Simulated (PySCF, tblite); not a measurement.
# C₁₇H₁₅O₂P: NMR shifts

Wanted: NMR shifts for C₁₇H₁₅O₂P (`O=P(Cc1ccco1)(c1ccccc1)c1ccccc1`).

Computed with tblite 0.8.0 and PySCF 2.14.0 and routines of our own; the level stands in each step. Atoms count from 0.

**The experiment to reproduce.**

From supporting information or article, doi 10.1039/c2cc33908k, for a solution: ³¹P shift of P1 in CDCl3 against 85 % H3PO4 28.5 ppm.

How close the calculation comes is told below.

### Step 1. The system as given

35 atoms, charge 0, multiplicity 1; geometry from: force field, distance geometry or constructed start.

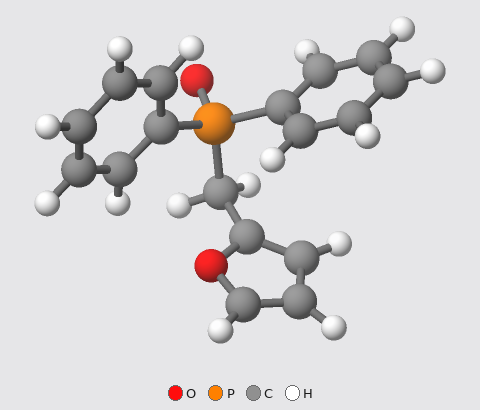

The starting geometry (oxygen red, phosphorus orange, carbon grey, hydrogen white).

### Step 2. Relaxing the molecule with GFN2-xTB

Job settings and geometry (Å):

```
{"job": {"kind": "relax", "xc": "GFN2-xTB", "basis": "xTB"}, "charge": 0, "multiplicity": 1}
O     -1.492100    -0.364000    -2.647900
P     -0.625600    -0.279800    -1.413200
C      1.096800    -0.494400    -1.971100
C      2.085200    -0.203500    -0.922000
C      2.846700     0.899300    -0.604100
C      3.623700     0.547300     0.517500
C      3.301400    -0.752000     0.815300
O      2.375100    -1.218400    -0.051200
C     -1.087400    -1.541900    -0.216600
C     -0.388000    -2.741600    -0.065600
C     -0.797000    -3.701300     0.860400
C     -1.928800    -3.481800     1.644000
C     -2.658600    -2.303600     1.495500
C     -2.241900    -1.346900     0.559800
C     -0.724200     1.343800    -0.630500
C     -0.325500     1.549200     0.704100
C     -0.402900     2.820700     1.271300
C     -0.885500     3.888600     0.522100
C     -1.288400     3.698500    -0.793600
C     -1.204500     2.428300    -1.366800
H      1.224300    -1.498800    -2.369300
H      1.248900     0.199700    -2.809100
H      2.838300     1.854100    -1.120200
H      4.336300     1.160100     1.046900
H      3.626200    -1.450500     1.577600
H      0.484700    -2.952400    -0.671400
H     -0.231900    -4.622000     0.969500
H     -2.246800    -4.228700     2.364100
H     -3.548300    -2.134900     2.083700
H     -2.835300    -0.440700     0.441700
H      0.060800     0.722400     1.293600
H     -0.092700     2.971500     2.300700
H     -0.950300     4.880700     0.968600
H     -1.667700     4.530200    -1.374600
H     -1.531600     2.282300    -2.401700
```

Command:

```bash
> OMP_NUM_THREADS=4 python large_run.py task.json out
```

One launch serves the whole session: the jobs run in the order shown.

What it wrote:

```text
step      E/eV     max force
  0   -1488.87648    3.347
  1   -1488.99579    2.358
  2   -1489.04440    0.371
  3   -1489.05789    0.329
  4   -1489.06760    0.175
  5   -1489.07168    0.164
  6   -1489.07859    0.163
  7   -1489.08240    0.154
  8   -1489.08599    0.118
  9   -1489.08942    0.103
 10   -1489.09281    0.129
 11   -1489.09514    0.114
 12   -1489.09676    0.070
 13   -1489.09751    0.056
 14   -1489.09881    0.049
 15   -1489.09910    0.043
 16   -1489.09990    0.097
 17   -1489.10045    0.088
 18   -1489.10102    0.056
 19   -1489.10157    0.041
 20   -1489.10204    0.054
 21   -1489.10246    0.043
 22   -1489.10296    0.044
 23   -1489.10358    0.050
 24   -1489.10413    0.057
 25   -1489.10446    0.037
 26   -1489.10468    0.043
 27   -1489.10492    0.036
 28   -1489.10527    0.054
 29   -1489.10569    0.057
 30   -1489.10600    0.055
 31   -1489.10625    0.042
 32   -1489.10652    0.045
 33   -1489.10687    0.058
 34   -1489.10725    0.046
 35   -1489.10766    0.058
 36   -1489.10812    0.059
 37   -1489.10869    0.060
 38   -1489.10931    0.064
 39   -1489.10993    0.066
 40   -1489.11062    0.070
 41   -1489.11145    0.086
 42   -1489.11231    0.086
 43   -1489.11295    0.049
 44   -1489.11333    0.033
 45   -1489.11361    0.037
 46   -1489.11394    0.054
 47   -1489.11427    0.044
 48   -1489.11456    0.031
 49   -1489.11481    0.029
 50   -1489.11509    0.040
 51   -1489.11542    0.047
 52   -1489.11579    0.038
 53   -1489.11617    0.044
 54   -1489.11660    0.048
 55   -1489.11707    0.052
 56   -1489.11745    0.037
 57   -1489.11767    0.026
 58   -1489.11780    0.026
 59   -1489.11795    0.028
 60   -1489.11814    0.033
 61   -1489.11830    0.025
 62   -1489.11839    0.017
```

Along the way:

| step | energy from step 0 (eV) | largest force (eV/Å) |
| --- | --- | --- |
| 0 | 0.0000 | 3.3469 |
| 1 | -0.1193 | 2.3571 |
| 2 | -0.1679 | 0.3710 |
| 3 | -0.1814 | 0.3293 |
| 4 | -0.1911 | 0.1744 |
| 5 | -0.1952 | 0.1647 |
| 6 | -0.2021 | 0.1626 |
| 7 | -0.2059 | 0.1540 |
| 8 | -0.2095 | 0.1171 |
| 12 | -0.2203 | 0.0707 |
| 17 | -0.2240 | 0.0879 |
| 21 | -0.2260 | 0.0427 |
| 26 | -0.2282 | 0.0433 |
| 30 | -0.2295 | 0.0553 |
| 35 | -0.2312 | 0.0580 |
| 39 | -0.2335 | 0.0656 |
| 44 | -0.2369 | 0.0326 |
| 48 | -0.2381 | 0.0314 |
| 53 | -0.2397 | 0.0436 |
| 58 | -0.2413 | 0.0261 |
| 59 | -0.2415 | 0.0287 |
| 60 | -0.2417 | 0.0332 |
| 61 | -0.2418 | 0.0253 |
| 62 | -0.2419 | 0.0173 |

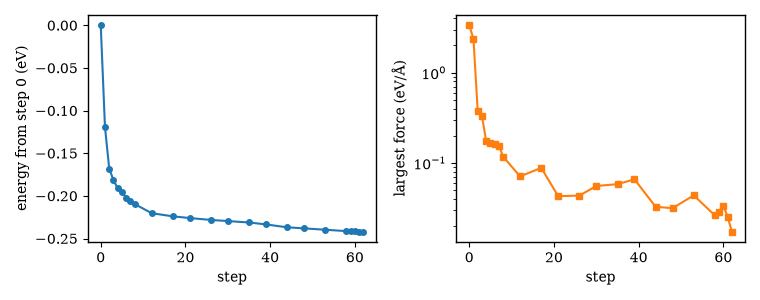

Energy and largest force along the relaxation.

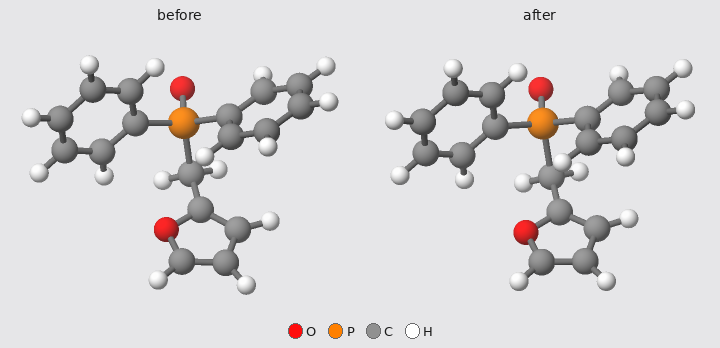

The geometry before (left) and after (right).

Close pairs (by a distance rule), those that changed most:

| bond | before (Å) | after (Å) | change (Å) |
| --- | --- | --- | --- |
| O0–P1 | 1.511 | 1.469 | -0.042 |
| P1–C2 | 1.823 | 1.859 | +0.036 |
| P1–C8 | 1.799 | 1.823 | +0.024 |
| C12–C13 | 1.402 | 1.382 | -0.020 |
| C14–C15 | 1.408 | 1.389 | -0.019 |
| C3–O7 | 1.368 | 1.351 | -0.018 |
| C8–C13 | 1.405 | 1.389 | -0.015 |
| C4–H22 | 1.085 | 1.071 | -0.014 |

The end geometry stands in the next job.

### Step 3. Optimising the geometry at PBE0-D3(BJ)/def2-SVP

Job settings and geometry (Å):

```
{"job": {"xc": "PBE0", "basis": "def2-SVP", "d3": "d3bj", "grid": 1, "kind": "geom"}, "charge": 0, "multiplicity": 1}
O     -1.555320    -0.398907    -2.693335
P     -0.678727    -0.304888    -1.518505
C      1.108888    -0.474771    -1.999874
C      2.065621    -0.214630    -0.903708
C      2.709935     0.927768    -0.525145
C      3.471884     0.592678     0.621974
C      3.230601    -0.723195     0.857916
O      2.380934    -1.220680    -0.059606
C     -1.059136    -1.544366    -0.236433
C     -0.361569    -2.730109    -0.072260
C     -0.787171    -3.649989     0.871718
C     -1.908162    -3.392831     1.642479
C     -2.615117    -2.213582     1.467175
C     -2.192138    -1.292926     0.527451
C     -0.738306     1.294159    -0.659364
C     -0.226748     1.460939     0.620922
C     -0.252189     2.711932     1.209135
C     -0.785082     3.791939     0.521935
C     -1.296557     3.624365    -0.754800
C     -1.271624     2.374060    -1.346657
H      1.234327    -1.476179    -2.419874
H      1.239057     0.252833    -2.805507
H      2.647772     1.885297    -1.000768
H      4.109569     1.244190     1.183704
H      3.584730    -1.399032     1.610602
H      0.513722    -2.935415    -0.669742
H     -0.241148    -4.572349     1.004450
H     -2.234398    -4.113004     2.378509
H     -3.493412    -2.013672     2.062869
H     -2.735733    -0.370092     0.370657
H      0.175470     0.611149     1.153836
H      0.144214     2.846384     2.205056
H     -0.807620     4.766717     0.987046
H     -1.714045     4.466753    -1.286304
H     -1.669383     2.208989    -2.338011
```

What it wrote:

```text
step   0  E = -1146.93648976  max force = 0.031335
step   1  E = -1146.94182614  max force = 0.002856
step   2  E = -1146.94192753  max force = 0.002353
step   3  E = -1146.94195342  max force = 0.001795
step   4  E = -1146.94198012  max force = 0.001267
step   5  E = -1146.94200770  max force = 0.000966
step   6  E = -1146.94204365  max force = 0.002045
step   7  E = -1146.94214945  max force = 0.000894
step   8  E = -1146.94218908  max force = 0.000460
step   9  E = -1146.94219730  max force = 0.000469
step  10  E = -1146.94221104  max force = 0.000383
optimisation converged
```

Run time: 7 min. Hardware: 4 threads of Arm Neoverse V1, shared host; peak memory 3.2 GiB.

The steps of the relaxation:

| step | energy from step 0 (eV) | largest force component (eV/Å) |
| --- | --- | --- |
| 0 | 0.0000 | 1.6113 |
| 1 | -0.1452 | 0.1469 |
| 2 | -0.1480 | 0.1210 |
| 3 | -0.1487 | 0.0923 |
| 4 | -0.1494 | 0.0652 |
| 5 | -0.1502 | 0.0497 |
| 6 | -0.1511 | 0.1052 |
| 7 | -0.1540 | 0.0460 |
| 8 | -0.1551 | 0.0237 |
| 9 | -0.1553 | 0.0241 |
| 10 | -0.1557 | 0.0197 |

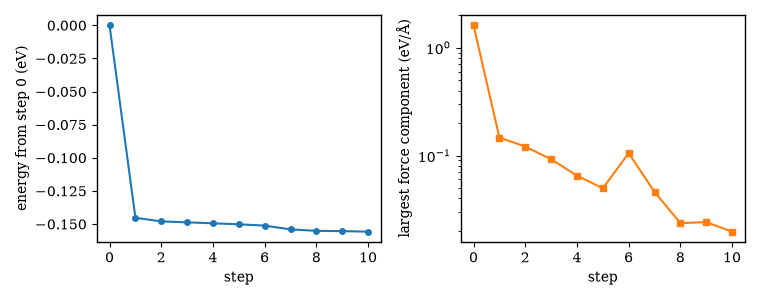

Energy and force, step by step.

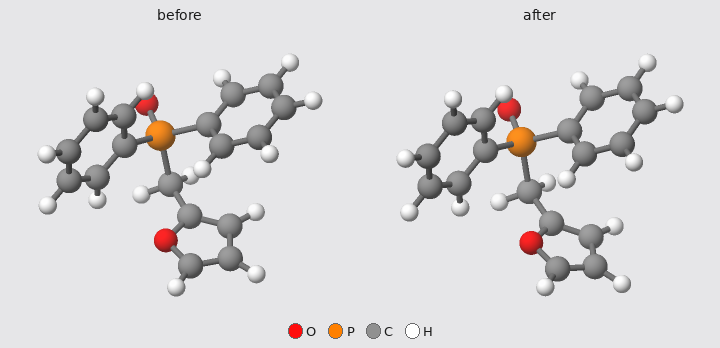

The geometry before (left) and after (right).

Close pairs (by a distance rule), those that changed most:

| bond | before (Å) | after (Å) | change (Å) |
| --- | --- | --- | --- |
| O0–P1 | 1.469 | 1.500 | +0.031 |
| C5–H23 | 1.071 | 1.088 | +0.017 |
| C4–H22 | 1.071 | 1.087 | +0.017 |
| C6–H24 | 1.072 | 1.087 | +0.015 |
| C18–H33 | 1.080 | 1.093 | +0.013 |
| C15–H30 | 1.081 | 1.093 | +0.013 |
| C19–H34 | 1.081 | 1.093 | +0.013 |
| C8–C9 | 1.385 | 1.398 | +0.013 |

The final coordinates are the input of the step that follows.

| at the end point | value |
| --- | --- |
| point group (found at 0.08 Å tolerance) | C1 |
| rotational constants (GHz, main isotopes) | 0.388, 0.306, 0.234 |
| dipole moment (D) | 4.35 |

### Step 4. NMR shifts: GIAO PBE0/pcSseg-2

Job settings and geometry (Å):

```
{"job": {"kind": "nmr", "xc": "PBE0", "basis": "pcSseg-2", "pop": true}, "charge": 0, "multiplicity": 1}
O     -1.041036    -0.721980    -2.529925
P     -0.173185    -0.691042    -1.307202
C      1.605923    -0.934126    -1.745492
C      2.611118    -0.582865    -0.721369
C      3.412158     0.510407    -0.544975
C      4.104092     0.309838     0.690056
C      3.668340    -0.887123     1.171931
O      2.766562    -1.430317     0.324695
C     -0.596683    -1.918488    -0.034109
C      0.131825    -3.093312     0.174796
C     -0.304417    -4.033191     1.107033
C     -1.471908    -3.808086     1.833005
C     -2.207038    -2.640489     1.626592
C     -1.772718    -1.701060     0.696971
C     -0.235207     0.905830    -0.446483
C      0.352517     1.117545     0.806381
C      0.296269     2.379743     1.390244
C     -0.349303     3.428059     0.731969
C     -0.943410     3.215011    -0.511135
C     -0.886856     1.953458    -1.102497
H      1.714579    -1.969504    -2.107158
H      1.726279    -0.280688    -2.621877
H      3.486290     1.362812    -1.216164
H      4.831953     0.970102     1.156245
H      3.904722    -1.470102     2.057940
H      1.056015    -3.278501    -0.374227
H      0.274201    -4.945965     1.267170
H     -1.811382    -4.545546     2.564382
H     -3.123811    -2.461359     2.193112
H     -2.349610    -0.786282     0.535672
H      0.848644     0.295972     1.330022
H      0.758649     2.546747     2.365902
H     -0.392837     4.416824     1.195464
H     -1.455508     4.034014    -1.021904
H     -1.347787     1.754522    -2.073879
```

With the program's defaults for keys left out, this is: GIAO PBE0/pcSseg-2 NMR shielding, non-relativistic, gas phase.

What it wrote:

```text
nearly dependent basis: matrix products in double precision
start: PBE on a coarse grid of 29794 points
cycle   1  E = -1147.4315720974  dE =  3.155e+00  |g| = 1.335e+00  |ddm| = 4.979e+00
cycle   2  E = -1144.7922957675  dE =  2.639e+00  |g| = 3.414e+00  |ddm| = 1.627e+01
cycle   3  E = -1147.5920386693  dE = -2.800e+00  |g| = 9.485e-01  |ddm| = 1.591e+01
cycle   4  E = -1147.8049135411  dE = -2.129e-01  |g| = 2.035e-01  |ddm| = 1.574e+00
cycle   5  E = -1147.8021067663  dE =  2.807e-03  |g| = 2.181e-01  |ddm| = 4.590e-01
cycle   6  E = -1147.8134245792  dE = -1.132e-02  |g| = 6.156e-02  |ddm| = 2.392e-01
cycle   7  E = -1147.8142372292  dE = -8.126e-04  |g| = 2.681e-02  |ddm| = 1.037e-01
cycle   8  E = -1147.8144140130  dE = -1.768e-04  |g| = 9.710e-03  |ddm| = 4.197e-02
final grid: 272687 points
cycle   9  E = -1147.8953292780  dE = -1.279e-02  |g| = 8.701e-02  |ddm| = 9.252e-01
cycle  10  E = -1147.8915246307  dE =  3.805e-03  |g| = 1.653e-01  |ddm| = 3.716e-01
cycle  11  E = -1147.8968750781  dE = -5.350e-03  |g| = 1.912e-02  |ddm| = 2.724e-01
cycle  12  E = -1147.8969405091  dE = -6.543e-05  |g| = 8.225e-03  |ddm| = 3.288e-02
cycle  13  E = -1147.8969541453  dE = -1.364e-05  |g| = 2.556e-03  |ddm| = 1.113e-02
cycle  14  E = -1147.8969556717  dE = -1.526e-06  |g| = 9.407e-04  |ddm| = 4.255e-03
cycle  15  E = -1147.8969558786  dE = -2.069e-07  |g| = 2.458e-04  |ddm| = 1.202e-03
cycle  16  E = -1147.8969558923  dE = -1.366e-08  |g| = 7.541e-05  |ddm| = 3.236e-04
converged SCF energy = -1147.8969558923

GIAO shielding tensors (ppm)
atom      isotropic    diamagn.    paramagn.     s11        s22        s33       span
  0 O      208.682     393.912    -185.229     95.503    241.229    289.315    193.813
  1 P      283.891     968.275    -684.385    209.058    212.031    430.583    221.525
  2 C      150.003     251.070    -101.068    121.502    152.375    176.133     54.631
  3 C       27.094     264.369    -237.275    -52.260     34.074     99.468    151.728
  4 C       64.538     260.627    -196.089    -23.353     62.744    154.224    177.577
  5 C       64.061     257.437    -193.377    -25.459     59.321    158.319    183.778
  6 C       35.732     259.544    -223.812    -45.962     48.316    104.844    150.806
  7 O       18.009     401.859    -383.850   -120.545    -59.560    234.134    354.679
  8 C       37.396     262.376    -224.979    -51.788     -5.662    169.638    221.426
  9 C       41.738     256.215    -214.477    -71.755     20.151    176.818    248.573
 10 C       47.995     253.488    -205.493    -65.144     34.470    174.659    239.802
 11 C       43.332     253.813    -210.480    -70.996     26.163    174.829    245.825
 12 C       46.592     255.627    -209.035    -67.865     32.737    174.905    242.771
 13 C       39.375     259.668    -220.293    -75.141     16.827    176.438    251.579
 14 C       41.227     267.747    -226.521    -54.881     12.276    166.285    221.167
 15 C       41.694     263.985    -222.290    -71.748     17.731    179.100    250.848
 16 C       48.989     258.869    -209.880    -64.515     36.342    175.139    239.654
 17 C       43.360     255.655    -212.296    -71.365     26.998    174.447    245.812
 18 C       47.163     256.258    -209.095    -66.333     32.562    175.261    241.594
 19 C       39.610     259.060    -219.450    -81.755     16.342    184.243    265.998
 20 H       27.023      31.247      -4.224     24.285     25.852     30.932      6.646
 21 H       28.158      32.344      -4.186     24.782     27.399     32.292      7.511
 22 H       25.525      34.388      -8.863     23.362     24.116     29.097      5.735
 23 H       24.871      28.851      -3.980     23.014     24.881     26.717      3.703
 24 H       23.889      32.414      -8.525     20.512     24.441     26.714      6.202
 25 H       22.504      35.098     -12.594     18.386     20.207     28.920     10.534
 26 H       23.458      27.895      -4.437     20.100     23.089     27.185      7.085
 27 H       23.528      26.082      -2.554     20.248     23.916     26.420      6.172
 28 H       23.741      31.167      -7.426     20.054     23.513     27.657      7.603
 29 H       23.748      38.741     -14.993     19.473     20.526     31.244     11.771
 30 H       25.537      43.353     -17.816     20.223     25.432     30.956     10.733
 31 H       24.187      34.948     -10.761     20.674     23.114     28.773      8.099
 32 H       23.652      29.314      -5.663     20.332     24.035     26.588      6.256
 33 H       23.491      30.231      -6.740     20.023     23.752     26.700      6.677
 34 H       22.432      36.324     -13.892     18.420     19.731     29.145     10.725
```

Run time: 3 min. Hardware: 4 threads of Arm Neoverse V1, shared host; peak memory 3.9 GiB.

Shifts follow as δ = σ(reference) − σ, with reference shieldings (ppm) from runs at the same level and on the same kind of geometry: ¹H TMS 31.25, ¹³C TMS 184.1, ¹⁷O H2O 328.2, ³¹P H3PO4 296.6. The references are single molecules in the gas phase, so shifts against H2O, NH3, PH3, H3PO4 or CFCl3 are not on the usual liquid scales and can be off by tens of ppm. Atoms listed in one row are averaged.

| atoms | environment | σ (ppm) | δ (ppm) | measured |
| --- | --- | --- | --- | --- |
| C3 | substituted aromatic carbon next to the ring oxygen | 27.1 | 157.0 | – |
| C6 | aromatic CH next to the ring oxygen | 35.7 | 148.4 | – |
| C8, C14 | substituted aromatic carbon | 39.3 | 144.8 | – |
| C9, C13, C15, C19 | aromatic CH | 40.6 | 143.5 | – |
| C11, C17 | aromatic CH | 43.3 | 140.8 | – |
| C10, C12, C16, C18 | aromatic CH | 47.7 | 136.4 | – |
| C5 | aromatic CH | 64.1 | 120.1 | – |
| C4 | aromatic CH | 64.5 | 119.6 | – |
| C2 | sp3 CH2 bonded to P, on an aromatic ring | 150.0 | 34.1 | – |
| H25, H29, H30, H34 | hydrogen on an aromatic CH | 23.56 | 7.69 | – |
| H27, H32 | hydrogen on an aromatic CH | 23.59 | 7.66 | – |
| H26, H28, H31, H33 | hydrogen on an aromatic CH | 23.72 | 7.53 | – |
| H24 | hydrogen on an aromatic CH next to the ring oxygen | 23.89 | 7.36 | – |
| H23 | hydrogen on an aromatic CH | 24.87 | 6.37 | – |
| H22 | hydrogen on an aromatic CH | 25.52 | 5.72 | – |
| H20, H21 | hydrogen on an sp3 CH2 bonded to P, on an aromatic ring | 27.59 | 3.65 | – |
| O7 | aromatic ring oxygen | 18.0 | 310.1 | – |
| O0 | P=O oxygen | 208.7 | 119.5 | – |
| P1 | phosphorus bonded to 3 C, O | 283.9 | 12.7 | 28.5 |

Sources of the measured values: solution, CDCl3; supporting information or article, doi 10.1039/c2cc33908k, against 85 % H3PO4.

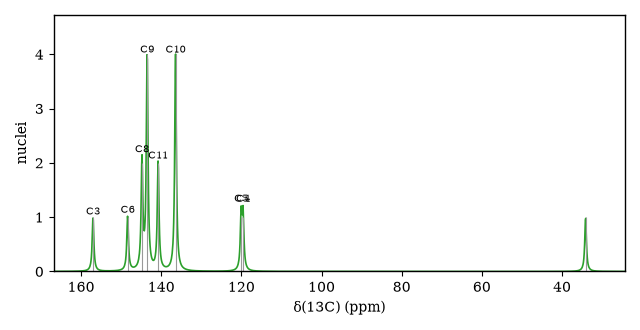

¹³C lines at the computed shifts, without couplings. Lines are broadened to a width of 0.49 ppm (Lorentzian).

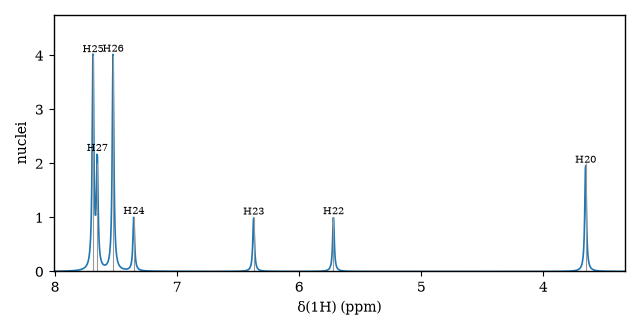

¹H lines at the computed shifts, without couplings. Lines are broadened to a width of 0.02 ppm (Lorentzian).

The run also stored atomic charges by several schemes (e):

| atoms | Mulliken | IAO | Hirshfeld | ESP fit |
| --- | --- | --- | --- | --- |
| O0 | -0.60 | -0.94 | -0.40 | -0.65 |
| P1 | 0.60 | 1.53 | 0.41 | 0.77 |
| C2 | -0.13 | -0.54 | -0.12 | -0.70 |
| C3 | 0.31 | 0.16 | 0.06 | 0.31 |
| C4 | -0.22 | -0.23 | -0.09 | -0.29 |
| C5 | 0.01 | -0.22 | -0.09 | -0.16 |
| C6 | 0.07 | -0.01 | 0.00 | -0.17 |
| O7 | -0.37 | -0.25 | -0.06 | -0.10 |
| C8, C14 | -0.03 | -0.28 | -0.06 | 0.05 |
| C9, C13, C15, C19 | -0.02 | -0.13 | -0.04 | -0.15 |
| C10, C12, C16, C18 | -0.03 | -0.15 | -0.05 | -0.12 |
| C11, C17 | -0.01 | -0.14 | -0.04 | -0.12 |

Hirshfeld charges:

O0 -0.40; P1 0.41; C2 -0.12; C3 0.06; C4 -0.09; C5 -0.09; C6 0.00; O7 -0.06; C8 -0.06; C9 -0.04; C10 -0.05; C11 -0.04; C12 -0.05; C13 -0.04; C14 -0.06; C15 -0.04; C16 -0.05; C17 -0.04; C18 -0.05; C19 -0.04; H20 0.06; H21 0.07; H22 0.06; H23 0.06; H24 0.07; H25 0.05; H26 0.06; H27 0.06; H28 0.06; H29 0.05; H30 0.04; H31 0.05; H32 0.05; H33 0.06; H34 0.05

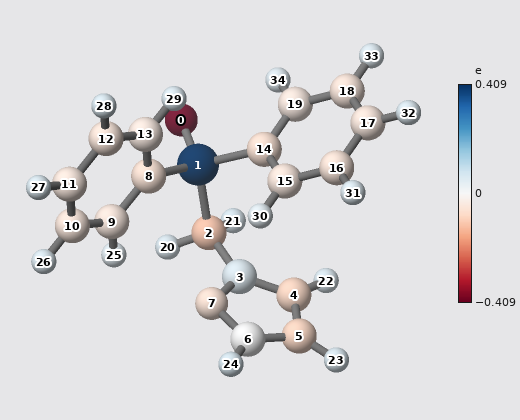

Hirshfeld charges, as colours on the atoms.

Mayer bond orders: O0–P1 1.89, P1–C2 0.82, C2–C3 0.99, C3–C4 1.54, C4–C5 1.32, C5–C6 1.64, C6–O7 1.12, P1–C8 0.85, C8–C9 1.27, C9–C10 1.45, C10–C11 1.41, C11–C12 1.40, C12–C13 1.44, P1–C14 0.98, C14–C15 1.23, C15–C16 1.45, C16–C17 1.41, C17–C18 1.40.

Ring of atoms C3, C4, C5, C6, O7: NICS(0) -11.7, NICS(1) -9.3, NICS(1)zz -27.8 ppm (means of both faces).

Ring of atoms C8, C9, C10, C11, C12, C13: NICS(0) -8.2, NICS(1) -9.9, NICS(1)zz -28.4 ppm (means of both faces).

[end of part 1 of 2]
